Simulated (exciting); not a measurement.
# Electron–core-hole interaction in the F K spectrum of RbAlF4

How far do the exchange and direct terms reshape the F K edge of RbAlF4?

Calculated with exciting sodium; X-ray absorption, core-level Bethe-Salpeter equation, exchange and statically screened direct term, Tamm-Dancoff, all-electron LAPW+lo LDA.

## (1) The starting structure

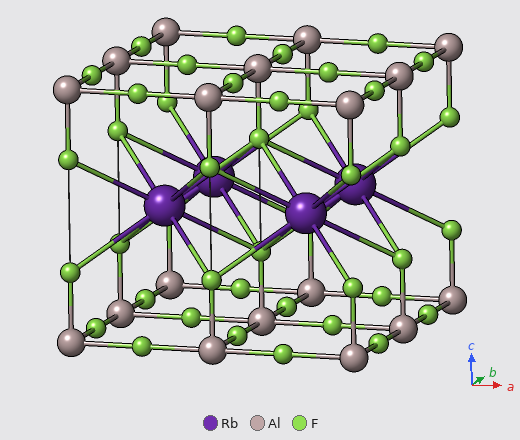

The starting structure, seen slightly off an axis (rubidium purple, aluminium light grey, fluorine green). 2×2×1 cells are drawn. Some periodic images of atoms are drawn too.

As a file:

```
Rb Al F
1.0
     3.65860    0.00000    0.00000
     0.00000    3.65860    0.00000
     0.00000    0.00000    6.30610
Rb Al F
1 1 4
Direct
  0.50000 0.50000 0.50000
  0.00000 0.00000 0.00000
  0.00000 0.00000 0.72300
  0.00000 0.00000 0.27700
  0.00000 0.50000 0.00000
  0.50000 0.00000 0.00000
```

Differences between curves are given as r.m.s. difference over r.m.s. height.

## (2) Ground state

The species files are the program's own, with muffin-tin radii set in the input.

File input.xml:

```
<input>
  <title>RbAlF4</title>
  <structure speciespath="." autormt="false" epslat="1.0e-5">
    <crystal>
      <basevect>6.9137519983 0.0000000000 0.0000000000</basevect>
      <basevect>0.0000000000 6.9137519983 0.0000000000</basevect>
      <basevect>0.0000000000 0.0000000000 11.9168019123</basevect>
    </crystal>
    <species speciesfile="Rb.xml" rmt="2.042">
      <atom coord="0.5000000000 0.5000000000 0.5000000000"/>
    </species>
    <species speciesfile="Al.xml" rmt="1.856">
      <atom coord="0.0000000000 0.0000000000 0.0000000000"/>
    </species>
    <species speciesfile="F.xml" rmt="1.346">
      <atom coord="0.0000000000 0.0000000000 0.7230000000"/>
      <atom coord="0.0000000000 0.0000000000 0.2770000000"/>
      <atom coord="0.0000000000 0.5000000000 0.0000000000"/>
      <atom coord="0.5000000000 0.0000000000 0.0000000000"/>
    </species>
  </structure>
  <groundstate do="fromscratch" xctype="LDA_PW" ngridk="4 4 3" rgkmax="7" gmaxvr="14" nempty="8" swidth="0.001" maxscl="100" epsengy="1e-5"/>
</input>
```

Run with:

```bash
$ OMP_NUM_THREADS=1 mpirun -n 2 exciting
```

The program printed:

```text
EXCITING SODIUM started
********************************************************************************
* Ground-state run starting from atomic densities                              *
********************************************************************************
+ Starting initialization                                                      +
 Lattice vectors (cartesian) :
      6.9137519983      0.0000000000      0.0000000000
      0.0000000000      6.9137519983      0.0000000000
      0.0000000000      0.0000000000     11.9168019123
 Reciprocal lattice vectors (cartesian) :
      0.9087952979      0.0000000000      0.0000000000
      0.0000000000      0.9087952979      0.0000000000
      0.0000000000      0.0000000000      0.5272543215
 Unit cell volume                           :     569.6227345069
 Brillouin zone volume                      :       0.4354640333
 Species :    1 (Rb)
     parameters loaded from                 :    Rb.xml
     name                                   :    rubidium
     nuclear charge                         :     -37.00000000
     electronic charge                      :      37.00000000
     atomic mass                            :  155798.26850000
     muffin-tin radius                      :       2.04200000
     # of radial points in muffin-tin       :     400
     atomic positions (lattice) :
       1 :   0.00000000  0.00000000  0.00000000
 Species :    2 (Al)
     parameters loaded from                 :    Al.xml
     name                                   :    aluminium
     nuclear charge                         :     -13.00000000
     electronic charge                      :      13.00000000
     atomic mass                            :   49184.33493000
     muffin-tin radius                      :       1.85600000
     # of radial points in muffin-tin       :     300
     atomic positions (lattice) :
       1 :   0.50000000  0.50000000  0.50000000
 Species :    3 (F)
     parameters loaded from                 :    F.xml
     name                                   :    fluorine
     nuclear charge                         :      -9.00000000
     electronic charge                      :       9.00000000
     atomic mass                            :   34631.97043000
     muffin-tin radius                      :       1.34600000
     # of radial points in muffin-tin       :     250
     atomic positions (lattice) :
       1 :   0.50000000  0.50000000  0.22300000
       2 :   0.50000000  0.50000000  0.77700000
       3 :   0.50000000  0.00000000  0.50000000
       4 :   0.00000000  0.50000000  0.50000000
 Total number of atoms per unit cell        :       6
 Spin treatment                             :    spin-unpolarised
 Number of Bravais lattice symmetries       :      16
 Number of crystal symmetries               :      16
 k-point grid                               :       4    4    3
 Total number of k-points                   :      12
 k-point set is reduced with crystal symmetries
 R^MT_min * |G+k|_max (rgkmax)              :       7.00000000
 Species with R^MT_min                      :       3 (F)
 Maximum |G+k| for APW functions            :       5.20059435
 Maximum |G| for potential and density      :      14.00000000
 G-vector grid sizes                        :      32    32    54
 Total number of G-vectors                  :   26441
 Maximum angular momentum used for
     APW functions                          :       8
     computing H and O matrix elements      :       8
     potential and density                  :       8
     inner part of muffin-tin               :       2
 Total nuclear charge                       :     -86.00000000
 Total electronic charge                    :      86.00000000
 Total core charge                          :      40.00000000
 Total valence charge                       :      46.00000000
 Number of empty states                     :       8
 Total number of valence states             :      32
 Maximum Hamiltonian size                   :    1407
 Maximum number of plane-waves              :    1372
 Total number of local-orbitals             :      35
 Exchange-correlation type                  :       3
     Perdew-Wang, Phys. Rev. B 45, 13244 (1992)
 Smearing scheme                            :    Gaussian
 Smearing width                             :       0.00100000
 Using multisecant Broyden potential mixing
+ Ending initialization                                                        +
********************************************************************************
* Groundstate module started                                                   *
********************************************************************************
 Output level for this task is set to normal
+ Self-consistent loop started                                                 +
 Density and potential initialised from atomic data
+ SCF iteration number :    1                                                  +
 Total energy                               :     -3622.88834393
 _______________________________________________________________
 Fermi energy                               :         0.07683266
 Kinetic energy                             :      3699.64056453
 Coulomb energy                             :     -7167.26058403
 Exchange energy                            :      -148.24710504
 Correlation energy                         :        -7.02121939
 DOS at Fermi energy (states/Ha/cell)       :         0.00000000
 Electron charges :
     core                                   :        40.00000000
     core leakage                           :         0.00521262
     valence                                :        46.00000000
     interstitial                           :        10.32720754
     charge in muffin-tin spheres :
                  atom     1    Rb          :        34.05755409
                  atom     2    Al          :        10.67286797
                  atom     3     F          :         7.76509007
                  atom     4     F          :         7.76509007
                  atom     5     F          :         7.70609512
                  atom     6     F          :         7.70609512
     total charge in muffin-tins            :        75.67279246
     total charge                           :        86.00000000
 Estimated fundamental gap                  :         0.32273656
        valence-band maximum at    6      0.5000  0.5000  0.0000
     conduction-band minimum at    1      0.0000  0.0000  0.0000
[... further iterations ...]
| Convergence targets achieved. Performing final SCF iteration                 +
 Total energy                               :     -3617.71169443
 _______________________________________________________________
 Fermi energy                               :         0.13090455
 Kinetic energy                             :      3700.17836935
 Coulomb energy                             :     -7163.34066556
 Exchange energy                            :      -147.55556852
 Correlation energy                         :        -6.99382970
 DOS at Fermi energy (states/Ha/cell)       :         0.00000000
 Electron charges :
     core                                   :        40.00000000
     core leakage                           :         0.00504706
     valence                                :        46.00000000
     interstitial                           :        11.11111069
     charge in muffin-tin spheres :
                  atom     1    Rb          :        34.14300843
                  atom     2    Al          :        10.79587571
                  atom     3     F          :         7.47472922
                  atom     4     F          :         7.47472922
                  atom     5     F          :         7.50027337
                  atom     6     F          :         7.50027337
     total charge in muffin-tins            :        74.88888931
     total charge                           :        86.00000000
 Estimated fundamental gap                  :         0.24937966
        valence-band maximum at    3      0.5000  0.0000  0.0000
     conduction-band minimum at    1      0.0000  0.0000  0.0000
+ Self-consistent loop stopped                                                 +
 STATE.OUT is written
********************************************************************************
* Groundstate module stopped                                                   *
********************************************************************************
 Total time spent (seconds)                 :       753.35
- CAUTION! Warnings have been written in file WARNING.OUT !                    -
| EXCITING SODIUM stopped                                                      =
```

Run time: 13 min. Hardware: 2 MPI ranks of Intel Xeon at 2.50GHz (Skylake/Cascade Lake), shared host.

The warnings file holds hints only, no warning.

The mesh shows a gap of 6.79 eV. Core levels (Dirac, from the valence top):

```
atom  level  energy (eV)
  Rb  2s1/2      -1995.0
  Rb  2p1/2      -1810.1
  Rb  2p3/2      -1749.5
  Rb  3s1/2       -287.4
  Rb  3p1/2       -221.2
  Rb  3p3/2       -212.0
  Rb  3d3/2        -95.6
  Rb  3d5/2        -94.1
  Al  1s1/2      -1495.1
  Al  2s1/2        -98.4
   F  1s1/2       -646.6
```

## (3) A richer basis for the empty states

Each species file gets more local orbitals, built from u and its energy derivative at 0.15 Ha and u at 0.9 Ha.

input.xml is that of step 2.

File SPECIES.xml, added lines:

```
<lo l="L">  <!-- L = 0, 1, 2 -->
  <wf matchingOrder="0" trialEnergy="0.1500" searchE="false"/>
  <wf matchingOrder="1" trialEnergy="0.1500" searchE="false"/>
  <wf matchingOrder="0" trialEnergy="0.9000" searchE="false"/>
</lo>
```

Run with:

```bash
$ OMP_NUM_THREADS=1 mpirun -n 2 exciting
```

The program printed:

```text
EXCITING SODIUM started
********************************************************************************
* Ground-state run starting from atomic densities                              *
********************************************************************************
+ Starting initialization                                                      +
[... lattice and species ...]
 Spin treatment                             :    spin-unpolarised
 Number of Bravais lattice symmetries       :      16
[...]
+ Self-consistent loop stopped                                                 +
 STATE.OUT is written
********************************************************************************
* Groundstate module stopped                                                   *
********************************************************************************
 Total time spent (seconds)                 :       972.33
- CAUTION! Warnings have been written in file WARNING.OUT !                    -
| EXCITING SODIUM stopped                                                      =
[key lines of the parts left out:]
Total energy                               :     -3617.71261946
Fermi energy                               :         0.13113988
```

It took 16 min on 2 MPI ranks.

Against the first ground state the total energy moves by -4 meV an atom and the gap by 0.00 eV.

(Continued in part 2 of 3.)

[Banner, clock and machine lines of the logs are left out without a mark of their own.]

[Logs are printed without paths, hosts, clocks, repeated set-up lines and the standing remarks that a program may print on its own settings, such as how far it seeks lower states.]

[Hosts, paths, dates, database ids (printed as entryN), source tags and the programs' standing remarks are cut or masked in the printed files.]
